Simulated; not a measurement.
# Pd (Fm-3m) as a conductor: channels at the Fermi level, part 2 of 3

Aim: how many channels does Pd (Fm-3m) offer at the Fermi level, and how does that depend on direction?

unnamed code; plane-wave DFT, PBE, PAW files; ballistic transport by layer matching (Landauer), zero bias.

So far, lead conductance per cell (G₀): step 3 (current along the normal of (100)) 1.69.

### 5. Current along the normal of (111)

System of this step: Pd. Symmetry: Fm-3m, No. 225, cubic system. The conventional cell has a = 3.890 Å, b = 3.890 Å, c = 3.890 Å, α = 90.00°, β = 90.00°, γ = 90.00°. Nearest to Pd lie 12 Pd at 2.75 Å. built on the (1 1 1) plane.

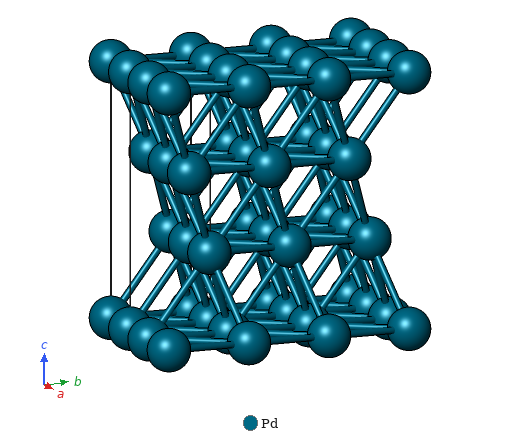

The cell of this step (palladium blue). 3×3×1 cells are drawn. Some periodic images of atoms are drawn too.

Input file input.yaml:

```yaml
crystal:
  lattice:
    - [2.7505039575, 0.0, 0.0]
    - [-1.3752519787, 2.3820063004, 0.0]
    - [0.0, 0.0, 6.7373312313]
  atoms:
    - { symbol: Pd, position: [0.0, 0.0, 0.0] }
    - { symbol: Pd, position: [0.3333333333, 0.6666666667, 0.3333333333] }
    - { symbol: Pd, position: [0.6666666667, 0.3333333333, 0.6666666667] }
hamiltonian:
  xc: pbe
scf:
  occupations: { method: fermi_dirac, width: 0.05 }
kpoints:
  mp_grid: { grid: [16, 16, 6] }
output:
  transmission:
    leads: [[0, 0]]
    kmesh: [34, 34]
    e_range: [-0.27, 0.27]
    de: 0.036
```

Command:

```sh
> dft run input.yaml --threads 4 --pin off --max-ram 14336MiB --backend cpu --events-out ev --progress --plain --runs-dir out
```

Numbers of over 12 decimals in the logs are rounded to 6 here.

The program printed:

```text
[...]
Crystal: 3 atoms, lattice volume = 44.141 Å³
Basis set: ecut = 420 eV, 857 PW (Γ)
Bands: 33, of which v1, the nominal top of the filled ones, is band 27 counted from 1 (26 counted from 0)
Symmetry: 36 space group operations
[...]
k-points: 162 of 1536
[...]
SCF iter   1: F=—  HF=-20918.534073 eV  |F-HF|=—  |Δ(HF+E_count)|=         —  Δρ=4.44e-3  dr2=6.42e-3  ethr=1.77e-3  ⟨swp⟩=6.0  Hψ=21975  notcnv=0  defer=7
[...]
SCF iter   6: F=-20918.533596 eV  HF=-20918.533596 eV  |F-HF|=1.78e-9  |Δ(HF+E_count)|=   3.18e-8  Δρ=5.17e-6  dr2=6.81e-9  ethr=1.85e-10  ⟨swp⟩=3.7  Hψ=11641  notcnv=0
SCF 1 converged in 6 iterations: F = -20918.533596 eV  dr2 = 6.81e-9
[...]
transmission: 144 of 1368 steps passed
transmission: 276 of 1368 steps passed
[...]
transmission: 1368 of 1368 steps passed
SCF converged after 6 iterations
Free energy (F): -20918.533596 eV
[...]
Internal energy: -20918.478261 eV  (E = F + TS)
E sigma→0 (E₀):  -20918.505929 eV
Entropy (-TS):   -0.055335 eV (-18.445 meV/atom)
Fermi energy:    19.904111 eV
[...]
--- Band table (eV; the first three rows and the last of 162) ---
  k-point 0: bands = [... 23 lower, 18.1523, 18.6549, 18.6549, 19.2658, 19.2658, 19.2658, 19.2658, 31.3447, ... 2 higher]
  k-point 1: bands = [... 23 lower, 18.6358, 18.6358, 18.9463, 18.9463, 19.2930, 19.5717, 19.5717, 29.4239, ... 2 higher]
  k-point 2: bands = [... 23 lower, 18.5960, 18.5960, 18.6997, 18.6997, 19.7901, 19.7901, 20.3831, 27.8753, ... 2 higher]
  k-point 161: bands = [... 23 lower, 18.4980, 19.7466, 19.7466, 19.8928, 25.5674, 25.5674, 27.1470, 27.7921, ... 2 higher]
--- Transmission ---
  basis      : 55 plane waves across, 12 finite elements along
  points     : 114, standing for a mesh of 34 x 34
[...]
crystal 0  : Pd3, at the sites [0, 0], period 6.7373 Å: whole cells are its period
[...]
filled         : 19.1 meV over the level at which it is neutral
    channels       : 1.303633e0 a spin
[...]
slowest decay  : 0.0373 /Å at (0.3235, 0.2941)
```

Run time: 51 s. Hardware: 4 threads of Arm Neoverse V2, shared host; peak memory 0.43 GiB; 2.2 min of CPU time.

Numbers from this step:

```
free energy                                : -20918.5336 eV
energy at zero smearing                    : -20918.5059 eV
Fermi energy                               : 19.90 eV
cell area                                  : 6.552 Å²
ballistic conductance of the lead          : 1.68e15 S/m²
estimated errors of the lead's conductance : 0, 2.1, 6.8 % (band edges, k-mesh, distance from neutral)
lead conductance per cell                  : 1.420 G₀
```

Per spin. Table of open channels, zone mean, lead by energy, zero at the Fermi level:

```csv
energy (eV),"open channels, zone mean, lead"
-0.270,1.86
-0.234,1.93
-0.198,1.94
-0.162,1.94
-0.126,1.93
-0.090,1.92
-0.054,1.79
-0.018,1.47
0.018,1.30
0.054,1.16
0.090,1.08
0.126,0.946
0.162,0.878
0.198,0.857
0.234,0.738
0.270,0.587
```

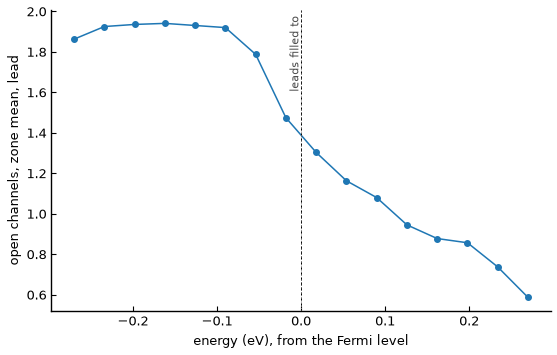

Open channels, zone mean, lead against energy.

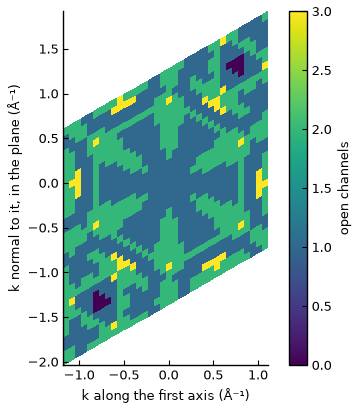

Open channels over k1 and k2. At -0.0180 eV from the Fermi level (the log's summary may quote the solved energy on the other side of it).

K parallel (0, 0); listed up to 1.5 Å⁻¹. Table of Im kz of the slowest decaying states by energy, zero at the Fermi level:

```csv
energy (eV),decay 1 (Å⁻¹),decay 2 (Å⁻¹),decay 3 (Å⁻¹)
-0.270,0.716,0.800,-
-0.234,0.725,0.803,-
-0.198,0.733,0.806,-
-0.162,0.741,0.809,-
-0.126,0.748,0.811,-
-0.090,0.756,0.814,-
-0.054,0.763,0.817,-
-0.018,0.0719,0.770,0.819
0.018,0.125,0.777,0.822
0.054,0.162,0.784,0.824
0.090,0.191,0.790,0.826
0.126,0.215,0.796,0.829
0.162,0.237,0.803,0.831
0.198,0.257,0.809,0.833
0.234,0.275,0.815,0.836
0.270,0.291,0.820,0.838
```

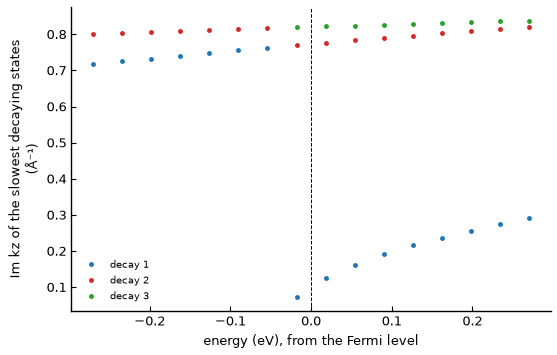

Im kz of the slowest decaying states against energy.

The ballistic conductance of the lead is 1.7e15 S/m², 3.3 % under the 1.7e15 S/m² of the last finished run, within the error estimates, leads' steps apart, of 2.6 and 6.8 %.

### 6. Current along the normal of (211)

System of this step: Pd. The structure is cubic, space group Fm-3m (No. 225). Conventional cell: a = 3.890 Å, b = 3.890 Å, c = 3.890 Å, α = 90.00°, β = 90.00°, γ = 90.00°. Pd has 12 Pd at 2.75 Å nearest. built on the (2 1 1) plane.

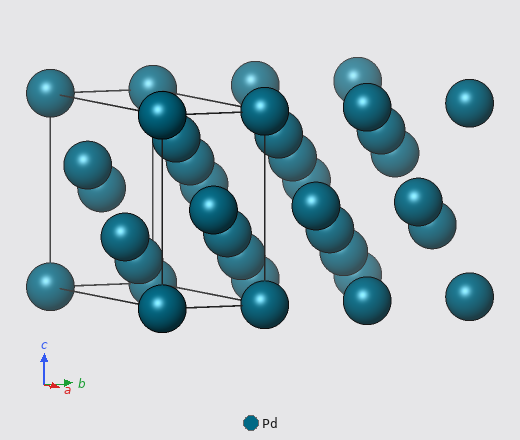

The cell of this step (palladium blue). 1×3×1 cells are drawn. Some periodic images of atoms are drawn too.

Input file input.yaml:

```yaml
crystal:
  lattice:
    - [6.7373312313, 0.0, 0.0]
    - [0.0, 2.7505039575, 0.0]
    - [0.0, 0.0, 4.7640126007]
  atoms:
    - { symbol: Pd, position: [0.0, 0.0, 0.0] }
    - { symbol: Pd, position: [0.3333333333, 0.5, 0.1666666667] }
    - { symbol: Pd, position: [0.6666666667, 0.0, 0.3333333333] }
    - { symbol: Pd, position: [0.0, 0.5, 0.5] }
    - { symbol: Pd, position: [0.3333333333, 0.0, 0.6666666667] }
    - { symbol: Pd, position: [0.6666666667, 0.5, 0.8333333333] }
hamiltonian:
  xc: pbe
scf:
  occupations: { method: fermi_dirac, width: 0.05 }
kpoints:
  mp_grid: { grid: [6, 14, 8] }
output:
  transmission:
    leads: [[0, 0]]
    kmesh: [12, 30]
    e_range: [-0.27, 0.27]
    de: 0.036
```

The program printed:

```text
[...]
Crystal: 6 atoms, lattice volume = 88.282 Å³
Basis set: ecut = 420 eV, 1725 PW (Γ)
Bands: 65, of which v1, the nominal top of the filled ones, is band 54 counted from 1 (53 counted from 0)
Symmetry: 24 space group operations
[...]
k-points: 208 of 672
[...]
SCF iter   1: F=—  HF=-41837.058015 eV  |F-HF|=—  |Δ(HF+E_count)|=         —  Δρ=4.22e-3  dr2=9.97e-3  ethr=1.77e-3  ⟨swp⟩=5.9  Hψ=48907  notcnv=0  defer=119
[...]
SCF iter   6: F=-41837.057757 eV  HF=-41837.057757 eV  |F-HF|=5.82e-11  |Δ(HF+E_count)|=   3.89e-8  Δρ=4.59e-6  dr2=9.70e-9  ethr=9.26e-11  ⟨swp⟩=5.8  Hψ=31597  notcnv=0
SCF 1 converged in 6 iterations: F = -41837.057757 eV  dr2 = 9.70e-9
[...]
transmission: 72 of 672 steps passed
transmission: 138 of 672 steps passed
[...]
transmission: 672 of 672 steps passed
SCF converged after 6 iterations
Free energy (F): -41837.057757 eV
[...]
Internal energy: -41836.937691 eV  (E = F + TS)
E sigma→0 (E₀):  -41836.997724 eV
Entropy (-TS):   -0.120065 eV (-20.011 meV/atom)
Fermi energy:    19.888558 eV
[...]
--- Band table (eV; the first three rows and the last of 208) ---
  k-point 0: bands = [... 50 lower, 19.2580, 19.2580, 19.8321, 19.9058, 19.9058, 20.1790, 20.1801, 22.9575, ... 7 higher]
  k-point 1: bands = [... 50 lower, 19.4828, 19.7412, 19.7644, 19.8192, 19.8578, 19.9473, 20.1006, 21.4167, ... 7 higher]
  k-point 2: bands = [... 50 lower, 19.3972, 19.4720, 19.6277, 19.6288, 19.9931, 20.0724, 20.0728, 20.6127, ... 7 higher]
  k-point 207: bands = [... 50 lower, 20.0097, 20.0097, 20.0097, 20.0097, 20.8857, 20.8857, 23.7337, 23.7337, ... 7 higher]
--- Transmission ---
  basis      : 163 plane waves across, 6 finite elements along
  points     : 112, standing for a mesh of 12 x 30
[...]
crystal 0  : Pd6, at the sites [0, 0], period 4.7640 Å: whole cells are its period
[...]
filled         : 6.8 meV over the level at which it is neutral
    channels       : 3.952778e0 a spin
[...]
```

The job ended after 9.3 min (4 threads; peak memory 0.95 GiB).

Numbers from this step:

* free energy: -41837.0578 eV
* energy at zero smearing: -41836.9977 eV
* Fermi energy: 19.89 eV
* cell area: 18.53 Å²
* ballistic conductance of the lead: 1.76e15 S/m²
* estimated errors of the lead's conductance: 0, 2.6, 2.1 % (band edges, k-mesh, distance from neutral)
* lead conductance per cell: 4.205 G₀

Per spin. The open channels, zone mean, lead by energy, zero at the Fermi level:

```csv
energy (eV),"open channels, zone mean, lead"
-0.270,5.67
-0.234,5.58
-0.198,5.64
-0.162,5.73
-0.126,5.61
-0.090,5.41
-0.054,5.02
-0.018,4.44
0.018,3.95
0.054,3.49
0.090,3.19
0.126,2.86
0.162,2.71
0.198,2.43
0.234,2.25
0.270,1.93
```

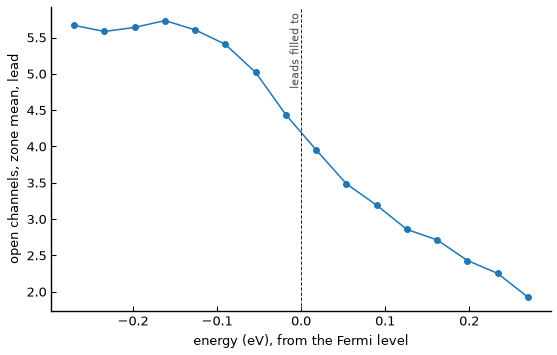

Open channels, zone mean, lead against energy.

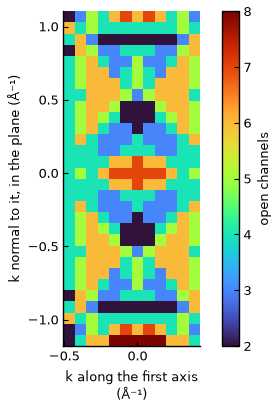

Open channels over k1 and k2. At -0.0180 eV from the Fermi level (the log's summary may quote the solved energy on the other side of it).

K parallel (0, 0); listed up to 1.5 Å⁻¹. Table of Im kz of the slowest decaying states by energy, zero at the Fermi level:

```csv
energy (eV),decay 1 (Å⁻¹),decay 2 (Å⁻¹),decay 3 (Å⁻¹),decay 4 (Å⁻¹)
-0.270,0.564,0.613,0.736,0.808
-0.234,0.568,0.622,0.739,0.812
-0.198,0.572,0.630,0.742,0.815
-0.162,0.576,0.638,0.745,0.818
-0.126,0.580,0.646,0.748,0.821
-0.090,0.584,0.653,0.750,0.824
-0.054,0.0363,0.587,0.660,0.753
-0.018,0.149,0.591,0.667,0.756
0.018,0.233,0.595,0.674,0.758
0.054,0.0858,0.334,0.598,0.681
0.090,0.127,0.483,0.602,0.687
0.126,0.158,0.605,0.694,0.727
0.162,0.183,0.609,0.700,0.764
0.198,0.204,0.612,0.706,0.771
0.234,0.224,0.615,0.712,0.773
0.270,0.241,0.618,0.717,0.776
```

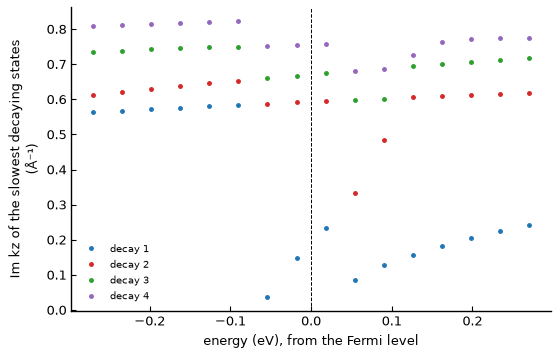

Im kz of the slowest decaying states, plotted against energy.

The ballistic conductance of the lead is 1.8e15 S/m², 4.7 % over the 1.7e15 S/m² of the last finished run, within the error estimates, leads' steps apart, of 6.8 and 2.6 %.

### 7. Sums over the Fermi surface

This step: plane-wave DFT, PBE, PAW files; ballistic transport by layer matching (Landauer), zero bias; Drude sums at 300 K from the states by energy.

This step gave:

- neutral level: -0.007476 eV from the run's Fermi level
- DOS at the Fermi level: 2.531 states/eV a cell
- DOS at the Fermi level per atom: 2.531 states/eV an atom
- plasma energies: 7.374, 7.374, 7.374 eV
- r.m.s. Fermi speed: 347816 m/s
- resistivity × relaxation time, principal values: 9.00e-22, 9.00e-22, 9.00e-22 Ω m s
- resistivity × relaxation time: 9.00e-22 Ω m s

Conductivity over relaxation time, 300 K, Cartesian axes of the cell (S/(m s)):

```
1111350000000000065536                      0                      0
                     0 1111350000000000065536                      0
                     0                      0 1111350000000000065536
```

The density of states, thermal kernel of 300 K has structure finer than the step of the table below, so its rows give means over 0.25 eV, whole bins alone (the curve runs from -1.5 to 1.5 eV). Peaks (eV: height): -1.350: 2.09, -0.100: 2.95.

The density of states, thermal kernel of 300 K by energy, zero at the neutral level; means over each step:

```csv
energy (eV),"density of states, thermal kernel of 300 K (states/eV a cell)"
-1.25,1.94
-1.00,1.66
-0.75,1.57
-0.50,1.67
-0.25,2.25
0.00,2.40
0.25,0.894
0.50,0.237
0.75,0.231
1.00,0.237
1.25,0.241
```

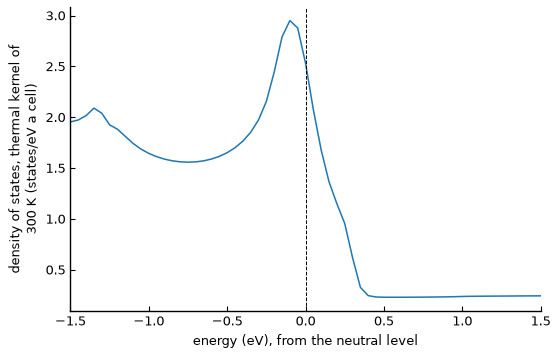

Density of states, thermal kernel of 300 K, plotted against energy.

Squared plasma energy, xx = yy = zz against chemical potential, zero at the neutral level:

```csv
chemical potential (eV),"squared plasma energy, xx = yy = zz (eV²)"
-1.4,86.0
-1.2,84.0
-1.0,82.5
-0.8,81.2
-0.6,80.4
-0.4,78.9
-0.2,70.6
0.0,54.4
0.2,46.6
0.4,47.1
0.6,52.1
0.8,57.2
1.0,62.2
1.2,67.2
1.4,71.7
```

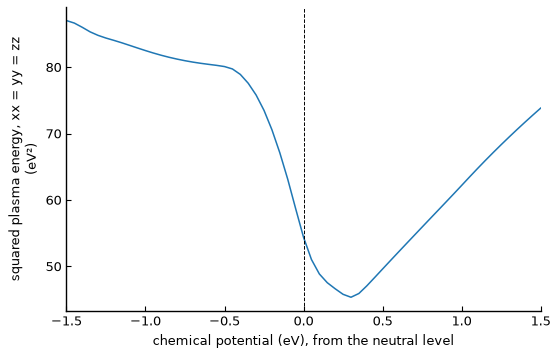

Squared plasma energy, xx = yy = zz, plotted against chemical potential.

The last column is rho x lambda for a spherical Fermi surface alone. Sharvin, by row:

```csv
run,G per area (S/m²),0.75 / (G per area) (Ω m²)
hkl100,1.73e15,4.34e-16
hkl110,1.74e15,4.32e-16
hkl111,1.68e15,4.47e-16
hkl211,1.76e15,4.27e-16
```

### 8. Transmission mesh of span 20 Å

This step: plane-wave DFT, PBE, PAW files; ballistic transport by layer matching (Landauer), zero bias.

System of this step: Pd. It takes space group Fm-3m (No. 225, cubic). The conventional cell has a = 3.890 Å, b = 3.890 Å, c = 3.890 Å, α = 90.00°, β = 90.00°, γ = 90.00°. Nearest to Pd lie 12 Pd at 2.75 Å. built on the (1 1 1) plane.

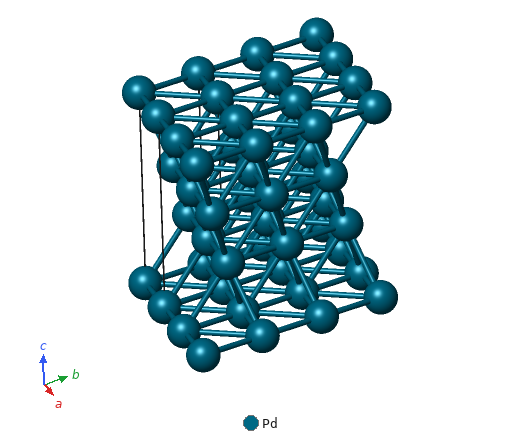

The cell of this step (palladium blue). 3×3×1 cells are drawn. Some periodic images of atoms are drawn too.

Input file input.yaml:

```yaml
crystal:
  lattice:
    - [2.7505039575, 0.0, 0.0]
    - [-1.3752519787, 2.3820063004, 0.0]
    - [0.0, 0.0, 6.7373312313]
  atoms:
    - { symbol: Pd, position: [0.0, 0.0, 0.0] }
    - { symbol: Pd, position: [0.3333333333, 0.6666666667, 0.3333333333] }
    - { symbol: Pd, position: [0.6666666667, 0.3333333333, 0.6666666667] }
hamiltonian:
  xc: pbe
scf:
  occupations: { method: fermi_dirac, width: 0.05 }
kpoints:
  mp_grid: { grid: [16, 16, 6] }
output:
  transmission:
    leads: [[0, 0]]
    kmesh: [10, 10]
    e_range: [-0.27, 0.27]
    de: 0.036
```

The program printed:

```text
[...]
Crystal: 3 atoms, lattice volume = 44.141 Å³
Basis set: ecut = 420 eV, 857 PW (Γ)
Bands: 33, of which v1, the nominal top of the filled ones, is band 27 counted from 1 (26 counted from 0)
Symmetry: 36 space group operations
[...]
k-points: 162 of 1536
[...]
SCF iter   1: F=—  HF=-20918.534073 eV  |F-HF|=—  |Δ(HF+E_count)|=         —  Δρ=4.44e-3  dr2=6.42e-3  ethr=1.77e-3  ⟨swp⟩=6.0  Hψ=21975  notcnv=0  defer=7
[...]
SCF iter   6: F=-20918.533596 eV  HF=-20918.533596 eV  |F-HF|=1.78e-9  |Δ(HF+E_count)|=   3.18e-8  Δρ=5.17e-6  dr2=6.81e-9  ethr=1.85e-10  ⟨swp⟩=3.7  Hψ=11641  notcnv=0
SCF 1 converged in 6 iterations: F = -20918.533596 eV  dr2 = 6.81e-9
[...]
transmission: 24 of 168 steps passed
transmission: 36 of 168 steps passed
[...]
transmission: 168 of 168 steps passed
SCF converged after 6 iterations
Free energy (F): -20918.533596 eV
[...]
Internal energy: -20918.478261 eV  (E = F + TS)
E sigma→0 (E₀):  -20918.505929 eV
Entropy (-TS):   -0.055335 eV (-18.445 meV/atom)
Fermi energy:    19.904111 eV
[...]
--- Band table (eV; the first three rows and the last of 162) ---
  k-point 0: bands = [... 23 lower, 18.1523, 18.6549, 18.6549, 19.2658, 19.2658, 19.2658, 19.2658, 31.3447, ... 2 higher]
  k-point 1: bands = [... 23 lower, 18.6358, 18.6358, 18.9463, 18.9463, 19.2930, 19.5717, 19.5717, 29.4239, ... 2 higher]
  k-point 2: bands = [... 23 lower, 18.5960, 18.5960, 18.6997, 18.6997, 19.7901, 19.7901, 20.3831, 27.8753, ... 2 higher]
  k-point 161: bands = [... 23 lower, 18.4980, 19.7466, 19.7466, 19.8928, 25.5674, 25.5674, 27.1470, 27.7921, ... 2 higher]
--- Transmission ---
  basis      : 55 plane waves across, 12 finite elements along
  points     : 14, standing for a mesh of 10 x 10
[...]
crystal 0  : Pd3, at the sites [0, 0], period 6.7373 Å: whole cells are its period
[...]
filled         : 9.2 meV over the level at which it is neutral
    channels       : 1.390000e0 a spin
[...]
```

Wall time 7.1 s (4 threads); peak memory 0.43 GiB; 20 s of CPU time.

The run finished with changed settings (output.transmission.kmesh = [10, 10]); it serves as a test.

### 9. Transmission mesh of span 40 Å

This rung of the mesh ladder takes 18×18 points.

Changes to input.yaml since step 8:

```diff
@@ -18,3 +18,3 @@
     leads: [[0, 0]]
-    kmesh: [10, 10]
+    kmesh: [18, 18]
     e_range: [-0.27, 0.27]
```

The program printed:

```text
[...]
Crystal: 3 atoms, lattice volume = 44.141 Å³
Basis set: ecut = 420 eV, 857 PW (Γ)
Bands: 33, of which v1, the nominal top of the filled ones, is band 27 counted from 1 (26 counted from 0)
Symmetry: 36 space group operations
[...]
k-points: 162 of 1536
[...]
SCF iter   1: F=—  HF=-20918.534073 eV  |F-HF|=—  |Δ(HF+E_count)|=         —  Δρ=4.44e-3  dr2=6.42e-3  ethr=1.77e-3  ⟨swp⟩=6.0  Hψ=21975  notcnv=0  defer=7
[...]
SCF iter   6: F=-20918.533596 eV  HF=-20918.533596 eV  |F-HF|=1.78e-9  |Δ(HF+E_count)|=   3.18e-8  Δρ=5.17e-6  dr2=6.81e-9  ethr=1.85e-10  ⟨swp⟩=3.7  Hψ=11641  notcnv=0
SCF 1 converged in 6 iterations: F = -20918.533596 eV  dr2 = 6.81e-9
[...]
transmission: 48 of 444 steps passed
transmission: 96 of 444 steps passed
[...]
transmission: 444 of 444 steps passed
SCF converged after 6 iterations
Free energy (F): -20918.533596 eV
[...]
Internal energy: -20918.478261 eV  (E = F + TS)
E sigma→0 (E₀):  -20918.505929 eV
Entropy (-TS):   -0.055335 eV (-18.445 meV/atom)
Fermi energy:    19.904111 eV
[...]
--- Band table (eV; the first three rows and the last of 162) ---
  k-point 0: bands = [... 23 lower, 18.1523, 18.6549, 18.6549, 19.2658, 19.2658, 19.2658, 19.2658, 31.3447, ... 2 higher]
  k-point 1: bands = [... 23 lower, 18.6358, 18.6358, 18.9463, 18.9463, 19.2930, 19.5717, 19.5717, 29.4239, ... 2 higher]
  k-point 2: bands = [... 23 lower, 18.5960, 18.5960, 18.6997, 18.6997, 19.7901, 19.7901, 20.3831, 27.8753, ... 2 higher]
  k-point 161: bands = [... 23 lower, 18.4980, 19.7466, 19.7466, 19.8928, 25.5674, 25.5674, 27.1470, 27.7921, ... 2 higher]
--- Transmission ---
  basis      : 55 plane waves across, 12 finite elements along
  points     : 37, standing for a mesh of 18 x 18
[...]
crystal 0  : Pd3, at the sites [0, 0], period 6.7373 Å: whole cells are its period
[...]
filled         : 16.6 meV over the level at which it is neutral
    channels       : 1.391975e0 a spin
[...]
slowest decay  : 0.1890 /Å at (0.3333, 0.3333)
```

Wall time 17 s (4 threads); peak memory 0.43 GiB.

The run finished with changed settings (output.transmission.kmesh = [18, 18]); it serves as a test.

[end of part 2 of 3]

[Logs are printed without paths, hosts, clocks, repeated set-up lines and the standing remarks that a program may print on its own settings, such as how far it seeks lower states.]

[Hosts, paths, dates, database ids (printed as entryN), source tags and the programs' standing remarks are cut or masked in the printed files.]
